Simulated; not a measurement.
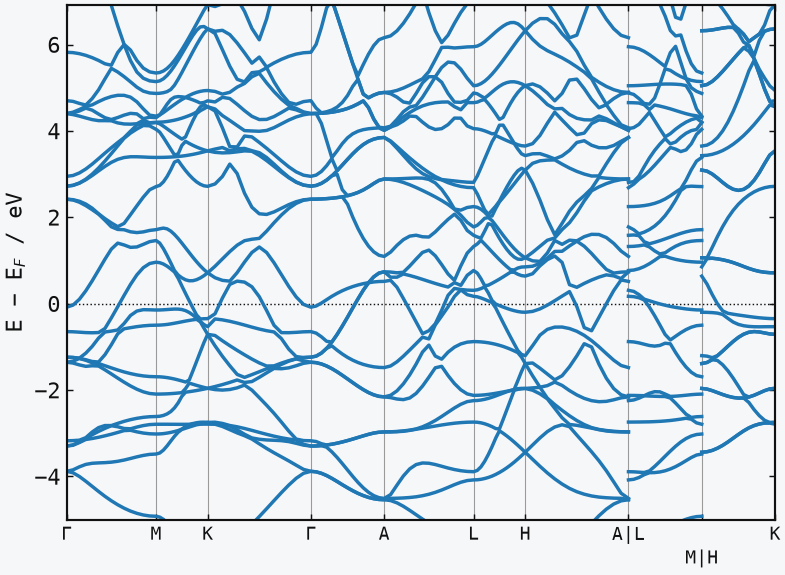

Band structure. Energies are counted from the Fermi level.

Which Bravais lattice do the labels of the path belong to?

Answer. A hexagonal (primitive) lattice: the path Γ–M–K–Γ–A–L–H–A|L–M|H–K runs through the special points of its Brillouin zone.

The material is Y₂Si₃O, space group P6/mmm, 6 atoms in the cell.

Method: DFT PBE, scalar-relativistic, plane waves, PAW, no spin polarisation, 12×12×8 k mesh.

Metal, semiconductor or insulator?

Answer. A metal: bands cross the Fermi level along this path.

On which lines of the path do bands cross the Fermi level?

Answer. Bands cross the Fermi level on every line of the path.

The structure is an invented one, so it need not be a known or stable phase.

Run time: the PBE single point behind this (6 atoms in its input) needed 65 s on one thread of Intel Xeon Platinum 8488C (Sapphire Rapids), with a peak memory of 0.72 GiB. The host was shared with other jobs. The program was a development build.
